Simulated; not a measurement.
## Run report: Sn$_{8}$O$_{15}$ (charge +1), single-point calculation (part 1 of 2)

- system: Sn$_{8}$O$_{15}$ (defect cell, 23 atoms in the cell, total charge +1)
- method: DFT, PBEsol, plane waves, PAW, spin-polarised

The structure derives from a Materials Project entry. Figures and captions count atoms from 1; the log counts them from 0 in places.

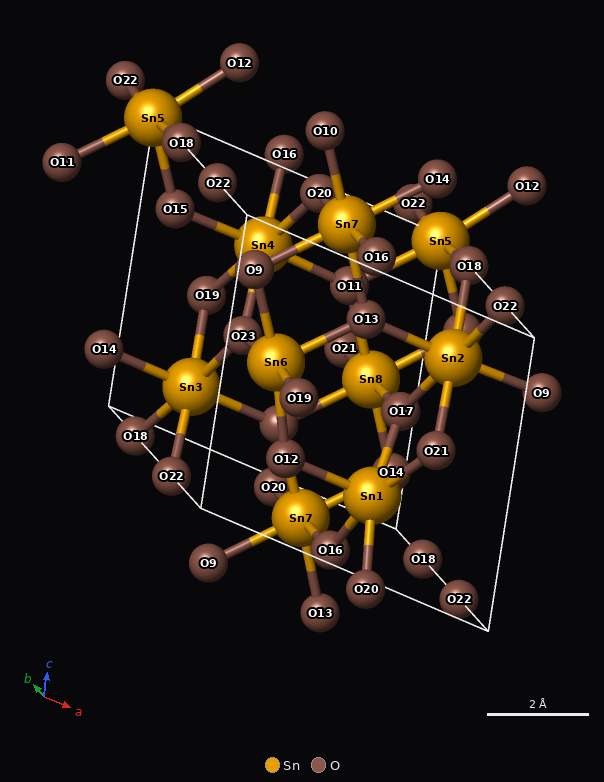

The structure as given in the input (ball-and-stick view of the cell of the calculation, seen slightly off an axis; bonded neighbours outside the cell are drawn too; atoms are numbered from 1 in the order of the input). An atom can appear more than once, as a periodic image.

### The input
```yaml
crystal:
  lattice:
    - [-4.7684401835, 4.7684401835, 0.0]
    - [-4.7684401835, -4.7684401835, 0.0]
    - [4.7684401835, 0.0, 6.42479141]
  atoms:
    - { symbol: Sn, position: [0.5960324921, 0.1244282116, 0.2497712606], spin: 0.333 }
    - { symbol: Sn, position: [0.8781816758, 0.3746282941, 0.7502575661] }
    - { symbol: Sn, position: [0.1276168155, 0.624379188, 0.2497607929] }
    - { symbol: Sn, position: [0.3775225499, 0.8741389846, 0.7492562131] }
    - { symbol: Sn, position: [-0.0056242201, 0.9908884288, -0.0172016992], spin: 0.333 }
    - { symbol: Sn, position: [0.2616907993, 0.2579073218, 0.5168195559], spin: 0.333 }
    - { symbol: Sn, position: [0.5079613837, 0.5022263846, 0.005395288] }
    - { symbol: Sn, position: [0.7523728923, 0.7466167194, 0.4941872252] }
    - { symbol: O, position: [0.1870335213, 0.3793089333, 0.7595299739] }
    - { symbol: O, position: [0.4322165158, 0.6244294622, 0.2497923967] }
    - { symbol: O, position: [0.6770824228, 0.8695084874, 0.7399213793] }
    - { symbol: O, position: [0.2947555579, 0.1244381107, 0.2497929792] }
    - { symbol: O, position: [0.5750043263, 0.3764533121, 0.7538442515] }
    - { symbol: O, position: [0.8230920762, 0.6244007457, 0.2497687098] }
    - { symbol: O, position: [0.0708480432, 0.8724395028, 0.7458118835] }
    - { symbol: O, position: [0.5117231861, 0.1931296776, 0.0047723053] }
    - { symbol: O, position: [0.7567535882, 0.4381157597, 0.4947634551] }
    - { symbol: O, position: [-0.0047468021, 0.6965963256, 0.0013957707] }
    - { symbol: O, position: [0.2434687734, 0.9449928409, 0.49812172] }
    - { symbol: O, position: [0.5117557848, 0.8107110311, 0.0047891966] }
    - { symbol: O, position: [0.756763819, 0.0556911721, 0.4947448849] }
    - { symbol: O, position: [-0.0047496451, 0.3038208313, 0.0013893074] }
    - { symbol: O, position: [0.2434738553, 0.5521665783, 0.4981328379] }
  host:
    lattice:
      - [4.7684401835, 0.0, 0.0]
      - [0.0, 4.7684401835, 0.0]
      - [0.0, 0.0, 3.212395705]
    atoms:
      - { symbol: Sn, position: [0.5, 0.5, 0.5] }
      - { symbol: Sn, position: [0.0, 0.0, 0.0] }
      - { symbol: O, position: [0.1937455604, 0.8062544396, 0.5] }
      - { symbol: O, position: [0.8062544396, 0.1937455604, 0.5] }
      - { symbol: O, position: [0.3062544396, 0.3062544396, 0.0] }
      - { symbol: O, position: [0.6937455604, 0.6937455604, 0.0] }
total_charge: 1
basis:
  xc_grid: 2
kpoints:
  mp_grid: { grid: [3, 3, 3], shift: [0.0, 0.0, 0.0] }
hamiltonian:
  xc: pbesol
scf:
  occupations: { method: gaussian, width: 0.02 }
  lower_state_search: "off"
output:
  forces: true
  eigenvalues: true
magnetization:
  spin_polarized: true
accuracy: low
```

Machine: 8 threads of Arm Neoverse V1, 24 GiB of memory available, shared host.

Launch command:
```bash
dft run input.yaml --threads 8 --pin off --max-ram 16384MiB --backend cpu --events-out ev --progress --plain --runs-dir out
```

### What the program printed
```
Engine: dft, aarch64-unknown-linux-gnu
Pseudopotentials: kind: paw
Pseudopotential: Sn, paw, valence charge 14, recommended cutoff 420 eV (normal), Sn.paw
Pseudopotential: O, paw, valence charge 6, recommended cutoff 420 eV (normal), O.paw
Functional definition: PBEsol
  exchange = pbesol_x
  correlation = pbesol_c
Crystal: 23 atoms, lattice volume = 292.174 Å³
Basis set: ecut = 420 eV, 5725 PW (Γ), exchange–correlation on 96×96×108 points (8 copies of the dense FFT grid, shifted against one another)
Bands: 124, of which v1, the nominal top of the filled ones, is band 101 counted from 1 (100 counted from 0)
Symmetry: 1 space group operations
Space group: P1 (ITA 1), of the structure as read, at distance tolerance 6.6e-5 Å
Magnetic group: BNS 1.1 (UNI 1), of the structure as read, at distance tolerance 6.6e-5 Å
k-points: 14 of 27 (time reversal used)
Non-local potential: Sn, projectors of the file, l = 0: 2, l = 1: 2, l = 2: 2, l = 3: 2
Non-local potential: O, projectors of the file, l = 0: 2, l = 1: 2, l = 2: 1
PAW form: soft (Blöchl's): semilocal exchange-correlation on the pseudo side does not see the compensation charge
PAW frozen core: Sn, regenerated for the run's functional, and the local potential with it (the file was generated under x = pbe(κ = 0.804, μ = 0.2195149727645171), c = pbe(β = 0.06672455060314922))
PAW frozen core: O, regenerated for the run's functional, and the local potential with it (the file was generated under x = pbe(κ = 0.804, μ = 0.2195149727645171), c = pbe(β = 0.06672455060314922))
PAW one-centre angular grid: Sn, 590 points (default); XC on 64 Gauss nodes
PAW one-centre angular grid: O, 110 points (default); XC on 64 Gauss nodes
Initial density: superposition of atomic densities (chi_scale 0.1, normalization cell, long waves kept (reshape's long-wave potential 0.10 eV rms))
Starting moments: Σ|m| = 0.999 μB on 3 of 23 sites
Initial wavefunctions: pseudopotential atomic-orbital guess
Functional: x = pbesol(κ = 0.804, μ = 0.12345679012345678), c = pbesol(β = 0.046)
SCF iter   1: F=—  HF=-56024.899273 eV  |F-HF|=—  |Δ(HF+E_count)|=         —  Δρ=4.53e-2 (↑3.93e-2 ↓4.53e-2)  dr2=1.46e1  dr2_m=2.21e-1  M=0.110 μB ∫|m|=0.123 μB  β_m=0.30  ethr=3.10e-3  ⟨swp⟩=5.4  Hψ=12973  notcnv=0  defer=133
preconditioner: auto → Resta (q_TF=auto, 2.563 Å⁻¹)  ε∞=3.4  [insulator: Δε(μ)=0.047 eV  Ē_g=19.855 eV  σ=0.020 eV  W_gap=0.74  n_scr=84 (ndim 8)  ℏωp=30.8 eV  f_vac=0.003  D(μ)=3.49/eV (n_scr^D=14)  ε∞_Penn≈3.4]
spin=Collinear: Resta preconditioning applied to the charge; magnetization (m = ρ↑ − ρ↓) channel mixes plain (no charge-response kernel on spin).
SCF iter   2: F=—  HF=-56022.081029 eV  |F-HF|=—  |Δ(HF+E_count)|=    2.82e0  Δρ=3.00e-2 (↑2.55e-2 ↓3.00e-2)  dr2=5.66e0  dr2_m=1.09e-1  M=0.108 μB ∫|m|=0.117 μB  β_m=0.30  ethr=3.10e-3  ⟨swp⟩=3.0  Hψ=5488  notcnv=0  defer=456
SCF iter   3: F=—  HF=-56020.439247 eV  |F-HF|=—  |Δ(HF+E_count)|=    1.64e0  Δρ=1.27e-2 (↑1.05e-2 ↓1.27e-2)  dr2=6.91e-1  dr2_m=5.38e-2  M=0.119 μB ∫|m|=0.125 μB  β_m=0.30  ethr=2.82e-3  ⟨swp⟩=3.0  Hψ=6033  notcnv=0  defer=456
SCF iter   4: F=—  HF=-56020.230794 eV  |F-HF|=—  |Δ(HF+E_count)|=   2.08e-1  Δρ=4.11e-3 (↑4.11e-3 ↓3.47e-3)  dr2=3.61e-2  dr2_m=2.67e-2  M=0.129 μB ∫|m|=0.133 μB  β_m=0.30  ethr=3.44e-4  ⟨swp⟩=3.2  Hψ=7002  notcnv=0  defer=478
SCF iter   5: F=—  HF=-56020.234824 eV  |F-HF|=—  |Δ(HF+E_count)|=   4.03e-3  Δρ=2.98e-3 (↑2.98e-3 ↓2.40e-3)  dr2=1.73e-2  dr2_m=1.33e-2  M=0.138 μB ∫|m|=0.141 μB  β_m=0.30  ethr=1.80e-5  ⟨swp⟩=2.0  Hψ=3167  notcnv=0  defer=478
SCF iter   6: F=—  HF=-56020.245741 eV  |F-HF|=—  |Δ(HF+E_count)|=   1.09e-2  Δρ=1.64e-3 (↑1.64e-3 ↓1.64e-3)  dr2=1.34e-3  dr2_m=6.65e-3  M=0.144 μB ∫|m|=0.147 μB  β_m=0.30  ethr=8.60e-6  ⟨swp⟩=2.0  Hψ=5988  notcnv=0  defer=478
Mixer restart at iter 6: flushing history
spin-set hold released at iteration 6 (site moments contracting): the magnetisation degrees of freedom join the quasi-Newton model from the next iteration; the mixer history was flushed
SCF iter   7: F=—  HF=-56020.245853 eV  |F-HF|=—  |Δ(HF+E_count)|=   1.12e-4  Δρ=1.20e-3 (↑1.20e-3 ↓1.14e-3)  dr2=7.29e-4  dr2_m=3.35e-3  M=0.154 μB ∫|m|=0.157 μB  β_m=0.64  ethr=6.66e-7  ⟨swp⟩=2.2  Hψ=5282  notcnv=0  defer=478
SCF iter   8: F=—  HF=-56020.246824 eV  |F-HF|=—  |Δ(HF+E_count)|=   9.71e-4  Δρ=1.73e-4 (↑1.73e-4 ↓1.40e-4)  dr2=6.27e-5  dr2_m=5.23e-5  M=0.183 μB ∫|m|=0.188 μB  β_m=0.73  ethr=3.63e-7  ⟨swp⟩=2.5  Hψ=5855  notcnv=0  defer=478
SCF iter   9: F=—  HF=-56020.246835 eV  |F-HF|=—  |Δ(HF+E_count)|=   1.12e-5  Δρ=8.85e-5 (↑8.05e-5 ↓8.85e-5)  dr2=4.52e-5  dr2_m=7.37e-6  M=0.185 μB ∫|m|=0.192 μB  β_m=0.72  ethr=3.12e-8  ⟨swp⟩=2.6  Hψ=5475  notcnv=0  defer=478
SCF iter  10: F=—  HF=-56020.246855 eV  |F-HF|=—  |Δ(HF+E_count)|=   1.94e-5  Δρ=3.35e-5 (↑3.35e-5 ↓2.82e-5)  dr2=6.65e-6  dr2_m=9.28e-7  M=0.185 μB ∫|m|=0.193 μB  β_m=0.73  ethr=2.25e-8  ⟨swp⟩=2.0  Hψ=4657  notcnv=0  defer=478
SCF iter  11: F=—  HF=-56020.246858 eV  |F-HF|=—  |Δ(HF+E_count)|=   3.81e-6  Δρ=1.06e-5 (↑1.06e-5 ↓8.32e-6)  dr2=7.60e-7  dr2_m=5.46e-8  M=0.185 μB ∫|m|=0.194 μB  β_m=0.72  ethr=3.31e-9  ⟨swp⟩=2.4  Hψ=4435  notcnv=0  defer=478
SCF iter  12: F=—  HF=-56020.246859 eV  |F-HF|=—  |Δ(HF+E_count)|=   3.36e-7  Δρ=4.52e-6 (↑3.35e-6 ↓4.52e-6)  dr2=1.65e-7  dr2_m=6.91e-9  M=0.185 μB ∫|m|=0.194 μB  β_m=0.73  ethr=3.78e-10  ⟨swp⟩=2.0  Hψ=4640  notcnv=0  defer=478
iter 13 did not close the SCF: its close was put off for a magnetic moment that had not settled (scf_convergence_deferred on its scf_iter line)
SCF iter  13: F=-56020.246859 eV  HF=-56020.246859 eV  |F-HF|=8.00e-9  |Δ(HF+E_count)|=   4.16e-8  Δρ=1.67e-6 (↑1.36e-6 ↓1.67e-6)  dr2=2.55e-8  dr2_m=5.12e-10  M=0.185 μB ∫|m|=0.194 μB  β_m=0.66  ethr=4.98e-11  ⟨swp⟩=14.0  Hψ=17246  notcnv=0
iter 14 did not close the SCF: its close was put off for a magnetic moment that had not settled (scf_convergence_deferred on its scf_iter line)
SCF iter  14: F=-56020.246859 eV  HF=-56020.246859 eV  |F-HF|=1.79e-9  |Δ(HF+E_count)|=   1.65e-9  Δρ=4.55e-7 (↑4.55e-7 ↓4.15e-7)  dr2=1.48e-9  dr2_m=2.52e-10  M=0.185 μB ∫|m|=0.194 μB  β_m=0.76  ethr=1.27e-11  ⟨swp⟩=1.9  Hψ=8442  notcnv=0
SCF iter  15: F=-56020.246859 eV  HF=-56020.246859 eV  |F-HF|=1.53e-10  |Δ(HF+E_count)|=   2.19e-9  Δρ=1.72e-7 (↑1.72e-7 ↓1.52e-7)  dr2=1.76e-10  dr2_m=3.45e-11  M=0.185 μB ∫|m|=0.194 μB  ethr=1.00e-12  ⟨swp⟩=1.0  Hψ=7949  notcnv=0
SCF 1 converged in 15 iterations: F = -56020.246859 eV  dr2 = 1.76e-10
  greatest PAW one-centre occupation: 0.996 electrons in one spin orbital (limit 2), on the Sn atom at site 6 (counted from 0), in its partial waves of l = 2
```

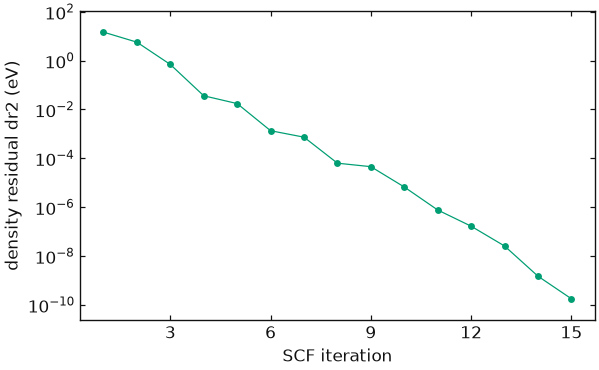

Convergence of the self-consistent field: density residual dr2 against the SCF iteration. The residual falls at every step.

```
SCF converged after 15 iterations
Magnetization: 0.1852 μB (100.5926 up, 100.4074 down)
Absolute magnetization: 0.1931 μB (∫|ρ↑−ρ↓|, with the PAW one-centre terms)
Spin contamination: 0.0005 ħ² per cell (⟨S²⟩ above its minimum at these occupations)
Per-site moments (μB) at R_I (Å): [(0.0029324186797364277, 0.8381019047817655), (0.0007739447264434577, 0.8466031249144031), (0.00024518937974472014, 0.8471172316055992), (0.0007701262916432853, 0.8466403288488108), (0.004618095261962184, 0.829821385990647), (0.004553970394220108, 0.8295995752335836), (0.00037500355283569503, 0.8411365075646736), (0.00037610914587928376, 0.8412009479574994), (0.005076889134305264, 0.8432418068652888), (0.0013743624976136877, 0.8472707929132353), (0.0051120583670785326, 0.843295188784581), (0.010825796674380082, 0.8381019047817655), (0.0015148054012457104, 0.8295995752335836), (0.0013021979485459165, 0.8411365075646736), (0.0015157061625428493, 0.829821385990647), (0.005288587751967861, 0.846029149525003), (0.005278198099026204, 0.8460109684733504), (0.006921163991246559, 0.8462696920792123), (0.006869067246024086, 0.8462507877185799), (0.00528844576786994, 0.8460473140389234), (0.005277800789031298, 0.8460366885581391), (0.006921232047490512, 0.8463965277233934), (0.00686884939093792, 0.8463519512825814)]
Free energy (F): -56020.246859 eV
Harris-Foulkes:  -56020.246859 eV  (|F-HF|=1.53e-10)
Internal energy: -56020.246422 eV  (E = F + TS)
E sigma→0 (E₀):  -56020.246641 eV
Entropy (-TS):   -0.000436 eV (-0.019 meV/atom)
Fermi energy:    10.590875 eV
--- Per-component energies (eV) ---
  E_band       = -609.219785
  E_kinetic    = 4128.318802
  E_local      = -11841.706188  (includes V_loc(G=0)·N_el)
  E_nonlocal   = 504.031182
  E_hartree    = 6123.477431
  E_xc         = -4094.520618
  E_vxc        = -2143.006809  (∫ρ·V_xc dr)
  E_paw        = -34890.731068  (= ΣΔE_a)
  E_vpaw       = -3503.848133  (= ΣTr[D̂ρ^β])
  E_aug_tail   = 0.036710  (compensation charges beyond the density's cutoff)
  E_ewald      = -15951.960709
  E_core_change = 2.808037  (= ΣΔE_core)
  E_smearing   = -0.000436  (= −TS)
  E_closure    = -0.000000  (closes the sum)
  E_deformation_potential = 17.152150  (in the stress; not in F)
  Σ components = -56020.246859   (vs F -56020.246859, Δ=0.00e0)
```

The run behind this (23 atoms in its input) took 34 s of wall time on 8 threads of Arm Neoverse V1. The machine was shared, so the time is rough. The program was a development build.
